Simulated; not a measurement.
# GaPt₂₃Te₃₆: single-point calculation (part 1 of 3)

System: GaPt₂₃Te₃₆ (defect cell, 60 atoms in the cell).
Method: DFT PBE, scalar-relativistic, plane waves, PAW, spin-polarised.

The structure derives from an entry of the Crystallography Open Database.

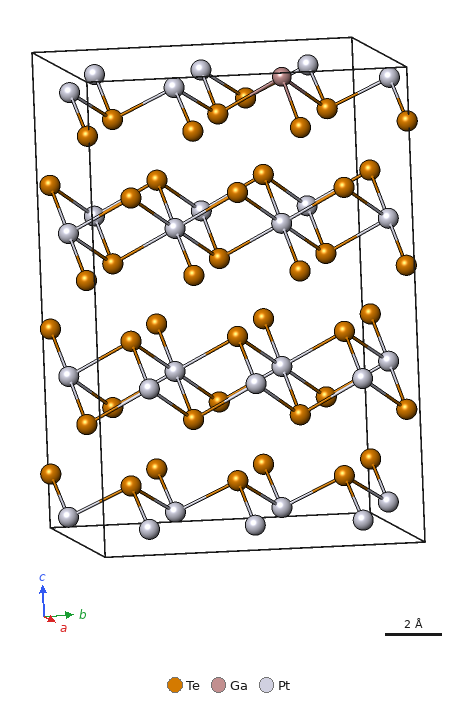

The input geometry (ball-and-stick view of the cell of the calculation, seen slightly off an axis). An atom can appear more than once, as a periodic image.

The input
```yaml
crystal:
  lattice:
    - [0.0, -6.933399, -1.0e-06]
    - [-12.009, 0.0, 0.0]
    - [0.0, 2.311133, -16.963333]
  atoms:
    - { symbol: Te, position: [0.8574029529, 0.6666134121, 0.5724594344] }
    - { symbol: Te, position: [0.3569586811, 0.8330221871, 0.5728937983] }
    - { symbol: Te, position: [0.8576527946, 0.3344973383, 0.573836814] }
    - { symbol: Te, position: [0.3569671365, 0.5002687992, 0.5729350895] }
    - { symbol: Te, position: [0.857601347, -0.0012528764, 0.5738097507] }
    - { symbol: Te, position: [0.3583954815, 0.1666827254, 0.5724705139] }
    - { symbol: Te, position: [0.141915091, 0.6666457806, 0.4273720518] }
    - { symbol: Te, position: [0.642512032, 0.833706704, 0.4266558944] }
    - { symbol: Te, position: [0.1414249181, 0.3327529585, 0.4267822185] }
    - { symbol: Te, position: [0.6425203457, 0.4995853149, 0.4266310101] }
    - { symbol: Te, position: [0.1414329287, 0.0005868017, 0.426776489] }
    - { symbol: Te, position: [0.6415328071, 0.1666481133, 0.4270468632] }
    - { symbol: Te, position: [0.9669533432, 0.6668577584, 0.881199493], spin: 0.2 }
    - { symbol: Te, position: [0.4589131215, 0.8375241229, 0.8837611393], spin: 0.2 }
    - { symbol: Te, position: [0.9588316063, 0.3317165791, 0.8837857755] }
    - { symbol: Te, position: [0.4583107499, 0.4956204616, 0.8835890992], spin: 0.2 }
    - { symbol: Te, position: [0.9590841535, 0.0019245835, 0.8837225144] }
    - { symbol: Te, position: [0.4558104404, 0.1667668604, 0.8823655576] }
    - { symbol: Te, position: [0.03668892, 0.666785782, 0.1144126151] }
    - { symbol: Te, position: [0.5404850646, 0.8332936207, 0.1165750234] }
    - { symbol: Te, position: [0.0417804871, 0.3323209585, 0.1154953193] }
    - { symbol: Te, position: [0.5401660171, 0.5002571763, 0.1166198935] }
    - { symbol: Te, position: [0.0420570939, 0.0009566172, 0.1153364126] }
    - { symbol: Te, position: [0.539751224, 0.1667686413, 0.1161404577] }
    - { symbol: Te, position: [0.7580539307, 0.6666662167, 0.2635981344] }
    - { symbol: Te, position: [0.2570318288, 0.8339693494, 0.2647405304] }
    - { symbol: Te, position: [0.7564438727, 0.3334791631, 0.2643537184] }
    - { symbol: Te, position: [0.2570288686, 0.4993229459, 0.2647272917] }
    - { symbol: Te, position: [0.7564247384, -0.0002289081, 0.2643497738] }
    - { symbol: Te, position: [0.2556687702, 0.1666253686, 0.2634008367] }
    - { symbol: Te, position: [0.2417265828, 0.6666936186, 0.7371356217] }
    - { symbol: Te, position: [0.7413897399, 0.8333030332, 0.7357939794] }
    - { symbol: Te, position: [0.2427087594, 0.3338350808, 0.7358231357] }
    - { symbol: Te, position: [0.7413570405, 0.4999610408, 0.7357941692] }
    - { symbol: Te, position: [0.2427738525, -0.0005679738, 0.7358201472] }
    - { symbol: Te, position: [0.7430528843, 0.1665871015, 0.7349685976] }
    - { symbol: Ga, position: [0.6588815851, 0.6663216323, 0.9688633196], spin: 0.2 }
    - { symbol: Pt, position: [0.1523493204, 0.8339773511, 0.9569129891] }
    - { symbol: Pt, position: [0.6507151799, 0.3301640736, 0.956429655] }
    - { symbol: Pt, position: [0.1520456688, 0.4995406562, 0.9569793405] }
    - { symbol: Pt, position: [0.6509097958, 0.0033814174, 0.9562867288] }
    - { symbol: Pt, position: [0.1522986475, 0.1668046304, 0.9579487399] }
    - { symbol: Pt, position: [0.3493947251, 0.666781724, 0.042962838], spin: 0.2 }
    - { symbol: Pt, position: [0.8469802886, 0.8354191768, 0.0419215564], spin: 0.2 }
    - { symbol: Pt, position: [0.3486595091, 0.3339770082, 0.0437965246] }
    - { symbol: Pt, position: [0.8468767099, 0.4980623809, 0.0421312683], spin: 0.2 }
    - { symbol: Pt, position: [0.3489749751, -0.0004452423, 0.0437305004] }
    - { symbol: Pt, position: [0.8512101546, 0.1666753902, 0.0442964859] }
    - { symbol: Pt, position: [0.5492236067, 0.6666420122, 0.653580939] }
    - { symbol: Pt, position: [0.0489673768, 0.8321245494, 0.653953237] }
    - { symbol: Pt, position: [0.5486996696, 0.3333300417, 0.6534848484] }
    - { symbol: Pt, position: [0.0489932143, 0.5011672125, 0.6539744151] }
    - { symbol: Pt, position: [0.5486800633, -4.79775e-05, 0.6534375487] }
    - { symbol: Pt, position: [0.0504671801, 0.1666216068, 0.6535235652] }
    - { symbol: Pt, position: [0.4503252526, 0.6666524179, 0.3461581773] }
    - { symbol: Pt, position: [0.9504786709, 0.8331449428, 0.3464297737] }
    - { symbol: Pt, position: [0.4491321875, 0.332748398, 0.3463398766] }
    - { symbol: Pt, position: [0.950481039, 0.500162776, 0.3464207786] }
    - { symbol: Pt, position: [0.4491447101, 0.000531162, 0.3463496221] }
    - { symbol: Pt, position: [0.9498786968, 0.1666542688, 0.3459993725] }
magnetization:
  spin_polarized: true
basis:
  ecutwfc: 420
  fft_grid_basis: typed
kpoints:
  mp_grid: { grid: [2, 1, 1] }
hamiltonian:
  xc: pbe
  pseudopotentials: { kind: paw }
scf:
  occupations: { method: gaussian, width: 0.05 }
output:
  forces: true
  stress: false
  eigenvalues: true
  bader: true
  write_density: true
  volumetric_format: npy
  populations: true
```

Command:
```bash
dft run input.yaml --threads 8 --pin off --max-ram 16384MiB --backend cpu --events-out ev --progress --plain --runs-dir out
```

The program's output
```
Engine: dft, x86_64-unknown-linux-gnu
Pseudopotentials: kind: paw
Pseudopotential: Te, paw, valence charge 16, recommended cutoff 420 eV (normal), Te.paw
Pseudopotential: Ga, paw, valence charge 13, recommended cutoff 420 eV (normal), Ga.paw
Pseudopotential: Pt, paw, valence charge 18, recommended cutoff 420 eV (normal), Pt.paw
Functional definition: PBE
  parameter kappa = 0.804
  parameter beta = 0.06672455060314922
  exchange = pbe_x(kappa = kappa, mu = beta*pi^2/3)
  correlation = pbe_c(beta = beta)
Crystal: 60 atoms, lattice volume = 1412.421 Å³
Basis set: ecut = 420 eV, 27615 PW (Γ), exchange–correlation on 96×162×240 points (8 copies of the dense FFT grid, shifted against one another)
Bands: 603, of which v1, the nominal top of the filled ones, is band 502 counted from 1 (501 counted from 0)
Symmetry: 1 space group operations
Space group: P1 (ITA 1), of the structure as read, at distance tolerance 1.1e-4 Å
Magnetic group: BNS 1.1 (UNI 1), of the structure as read, at distance tolerance 1.1e-4 Å
k-points: 2
Non-local potential: Te, projectors of the file, l = 0: 2, l = 1: 2, l = 2: 2, l = 3: 2
Non-local potential: Ga, projectors of the file, l = 0: 2, l = 1: 2, l = 2: 3, l = 3: 1
Non-local potential: Pt, projectors of the file, l = 0: 3, l = 1: 2, l = 2: 2, l = 3: 1
PAW form: soft (Blöchl's): semilocal exchange-correlation on the pseudo side does not see the compensation charge
PAW one-centre angular grid: Te, 590 points (default); XC on 64 Gauss nodes
PAW one-centre angular grid: Ga, 590 points (default); XC on 64 Gauss nodes
PAW one-centre angular grid: Pt, 590 points (default); XC on 64 Gauss nodes
Initial density: superposition of atomic densities (chi_scale 0.1, normalization cell)
Starting moments: Σ|m| = 1.4 μB on 7 of 60 sites
Initial wavefunctions: pseudopotential atomic-orbital guess
Functional: x = pbe(κ = 0.804, μ = 0.2195149727645171), c = pbe(β = 0.06672455060314922)
SCF iter   1: F=—  HF=-543117.842524 eV  |F-HF|=—  |Δ(HF+E_count)|=         —  Δρ=2.75e-2 (↑2.75e-2 ↓2.72e-2)  dr2=4.18e1  dr2_m=4.21e-2  M=0.282 μB ∫|m|=0.319 μB  β_m=0.30  ethr=3.10e-3  ⟨swp⟩=6.0  Hψ=8744  notcnv=0  defer=54
Mixer restart at iter 1: flushing history
preconditioner: auto → Kerker (q_TF=auto, 2.577 Å⁻¹)  [metal: Δε(μ)=0.009 eV  Ē_g=8.990 eV  σ=0.050 eV  W_gap=0.10  n_scr=406 (ndim 8)  ℏωp=21.2 eV  f_vac=0.004  D(μ)=39.91/eV (n_scr^D=276)]
spin=Collinear: Kerker preconditioning applied to the charge; magnetization (m = ρ↑ − ρ↓) channel mixes plain (no charge-response kernel on spin).
SCF iter   2: F=—  HF=-543113.203659 eV  |F-HF|=—  |Δ(HF+E_count)|=    4.64e0  Δρ=1.66e-2 (↑1.66e-2 ↓1.64e-2)  dr2=1.52e1  dr2_m=2.23e-2  M=0.244 μB ∫|m|=0.269 μB  β_m=0.47  ethr=3.10e-3  ⟨swp⟩=2.0  Hψ=2796  notcnv=0  defer=368
SCF iter   3: F=—  HF=-543111.904271 eV  |F-HF|=—  |Δ(HF+E_count)|=    1.30e0  Δρ=5.77e-3 (↑5.77e-3 ↓5.76e-3)  dr2=4.80e0  dr2_m=3.19e-3  M=0.147 μB ∫|m|=0.159 μB  β_m=0.73  ethr=1.51e-3  ⟨swp⟩=2.0  Hψ=3068  notcnv=0  defer=380
SCF iter   4: F=—  HF=-543111.604915 eV  |F-HF|=—  |Δ(HF+E_count)|=   2.99e-1  Δρ=1.45e-3 (↑1.45e-3 ↓1.45e-3)  dr2=5.96e-1  dr2_m=2.32e-5  M=0.043 μB ∫|m|=0.047 μB  β_m=0.74  ethr=4.79e-4  ⟨swp⟩=2.8  Hψ=2816  notcnv=0  defer=370
SCF iter   5: F=—  HF=-543111.572746 eV  |F-HF|=—  |Δ(HF+E_count)|=   3.22e-2  Δρ=7.66e-4 (↑7.54e-4 ↓7.66e-4)  dr2=1.66e-1  dr2_m=3.94e-5  M=0.012 μB ∫|m|=0.019 μB  β_m=0.78  ethr=5.94e-5  ⟨swp⟩=2.0  Hψ=3353  notcnv=0  defer=370
SCF iter   6: F=—  HF=-543111.574007 eV  |F-HF|=—  |Δ(HF+E_count)|=   1.26e-3  Δρ=3.85e-4 (↑3.82e-4 ↓3.85e-4)  dr2=1.78e-2  dr2_m=1.30e-6  M=0.002 μB ∫|m|=0.005 μB  β_m=0.80  ethr=1.65e-5  ⟨swp⟩=2.0  Hψ=2432  notcnv=0  defer=370
SCF iter   7: F=—  HF=-543111.572811 eV  |F-HF|=—  |Δ(HF+E_count)|=   1.20e-3  Δρ=1.78e-4 (↑1.76e-4 ↓1.78e-4)  dr2=7.48e-3  dr2_m=6.63e-7  M=0.002 μB ∫|m|=0.002 μB  β_m=0.77  ethr=1.77e-6  ⟨swp⟩=2.0  Hψ=2954  notcnv=0  defer=370
SCF iter   8: F=—  HF=-543111.572389 eV  |F-HF|=—  |Δ(HF+E_count)|=   4.21e-4  Δρ=8.82e-5 (↑8.70e-5 ↓8.82e-5)  dr2=2.60e-3  dr2_m=1.99e-7  M=0.000 μB ∫|m|=0.001 μB  β_m=0.70  ethr=7.46e-7  ⟨swp⟩=2.0  Hψ=3320  notcnv=0  defer=370
SCF iter   9: F=—  HF=-543111.572212 eV  |F-HF|=—  |Δ(HF+E_count)|=   1.77e-4  Δρ=4.14e-5 (↑4.12e-5 ↓4.14e-5)  dr2=3.29e-4  dr2_m=1.37e-8  M=-0.001 μB ∫|m|=0.001 μB  β_m=0.84  ethr=2.60e-7  ⟨swp⟩=2.0  Hψ=2580  notcnv=0  defer=370
SCF iter  10: F=—  HF=-543111.572238 eV  |F-HF|=—  |Δ(HF+E_count)|=   2.60e-5  Δρ=2.08e-5 (↑2.08e-5 ↓2.08e-5)  dr2=1.04e-4  dr2_m=1.62e-9  M=-0.001 μB ∫|m|=0.001 μB  β_m=0.86  ethr=3.28e-8  ⟨swp⟩=2.0  Hψ=3334  notcnv=0  defer=370
SCF iter  11: F=—  HF=-543111.572241 eV  |F-HF|=—  |Δ(HF+E_count)|=   2.65e-6  Δρ=1.35e-5 (↑1.35e-5 ↓1.34e-5)  dr2=3.25e-5  dr2_m=1.14e-9  M=-0.000 μB ∫|m|=0.001 μB  β_m=0.80  ethr=1.03e-8  ⟨swp⟩=2.0  Hψ=3318  notcnv=0  defer=370
SCF iter  12: F=—  HF=-543111.572237 eV  |F-HF|=—  |Δ(HF+E_count)|=   3.48e-6  Δρ=5.75e-6 (↑5.75e-6 ↓5.75e-6)  dr2=6.99e-6  dr2_m=2.33e-10  M=-0.000 μB ∫|m|=0.000 μB  β_m=0.90  ethr=3.24e-9  ⟨swp⟩=2.0  Hψ=3334  notcnv=0  defer=370
SCF iter  13: F=—  HF=-543111.572237 eV  |F-HF|=—  |Δ(HF+E_count)|=   2.05e-7  Δρ=2.19e-6 (↑2.18e-6 ↓2.19e-6)  dr2=9.73e-7  dr2_m=4.22e-11  M=-0.000 μB ∫|m|=0.000 μB  β_m=0.89  ethr=6.97e-10  ⟨swp⟩=2.0  Hψ=3334  notcnv=0  defer=370
SCF iter  14: F=—  HF=-543111.572238 eV  |F-HF|=—  |Δ(HF+E_count)|=   2.00e-7  Δρ=1.41e-6 (↑1.41e-6 ↓1.41e-6)  dr2=3.55e-7  dr2_m=1.07e-11  M=-0.000 μB ∫|m|=0.000 μB  β_m=0.94  ethr=9.70e-11  ⟨swp⟩=2.0  Hψ=3334  notcnv=0  defer=370
SCF iter  15: F=—  HF=-543111.572238 eV  |F-HF|=—  |Δ(HF+E_count)|=   8.73e-9  Δρ=8.97e-7 (↑8.92e-7 ↓8.97e-7)  dr2=1.50e-7  dr2_m=4.31e-12  M=-0.000 μB ∫|m|=0.000 μB  β_m=0.94  ethr=3.54e-11  ⟨swp⟩=2.0  Hψ=4186  notcnv=0  defer=370
SCF iter  16: F=-543111.572238 eV  HF=-543111.572238 eV  |F-HF|=6.27e-8  |Δ(HF+E_count)|=  4.66e-10  Δρ=6.68e-7 (↑6.67e-7 ↓6.68e-7)  dr2=7.26e-8  dr2_m=6.55e-13  M=-0.000 μB ∫|m|=0.000 μB  ethr=9.97e-12  ⟨swp⟩=11.5  Hψ=12076  notcnv=0
SCF 1 converged in 16 iterations: F = -543111.572238 eV  dr2 = 7.26e-8
  greatest PAW one-centre occupation: 1.000 electrons in one spin orbital (limit 2), on the Pt atom at site 50 (counted from 0), in its partial waves of l = 0
```

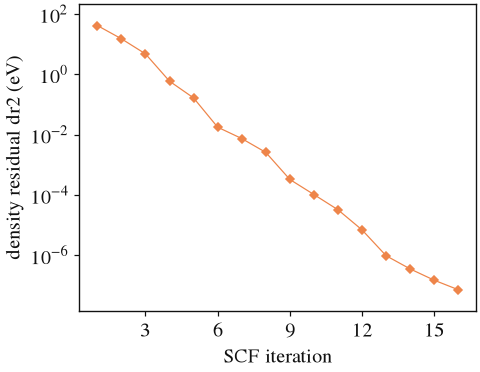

Convergence of the self-consistent field: density residual dr2 against the SCF iteration. The residual falls at every step.

```
WARN: the starting moments were not kept: the SCF closed with an absolute magnetisation of 1.7e-5 μB, where they sum to 1.4 μB in size (7 sites). That is at most 0.1 of that sum. Measured as dr2_m measures the in/out step, that magnetisation stands 1.9e-12 eV from none, at or under the dr2_threshold of 1.0e-7 eV: it is no larger than a step whose dr2_m would equal this threshold. The system may hold no moment; this SCF shows only that its start led to no more than that. To try another start: raise the starting moments (crystal.atoms[].spin, magnetization.per_species, magnetization.initial_magnetization, or on a non-collinear deck that types none of these the spinor_matrix: blocks that start its atoms; where the total moment is fixed, keep their sum and leave initial_magnetization as it is; typed ones take the place of any that the run laid by itself, positive ones on a crystal's lanthanoids without a Hubbard term where scf.initial_density.shell_occupations: [] is typed) or, if the notice of its spin-set hold's release reads "site moments contracting" or "site moments show no strong build", lengthen the hold (scf.mixing.spin_hold: { on: { confirm: 4 } }). Each may lead to a state that holds a moment. A second SCF, from the converged charge density, with the starting moments and any scf.initial_density.shell_occupations laid on it anew, would have followed, and was not run: the deck does not ask for one (magnetization.retry_lost_moments is false, the default). To let it run, set magnetization.retry_lost_moments: true and run the deck again, where that key's refused combinations let it; where memory then withholds it, that run's warning says so.
SCF converged after 16 iterations
Magnetization: -0.0000 μB (501.5000 up, 501.5000 down)
Absolute magnetization: 0.0000 μB (∫|ρ↑−ρ↓|, with the PAW one-centre terms)
Spin contamination: 0.0000 ħ² per cell (⟨S²⟩ above its minimum at these occupations)
```

Cost: the run behind this (60 atoms in its input) took 5.2 min (wall time) on 8 threads of AMD EPYC 7R43 (Zen 3), with a peak memory of 11 GiB. The host was shared, and the program was a development build.
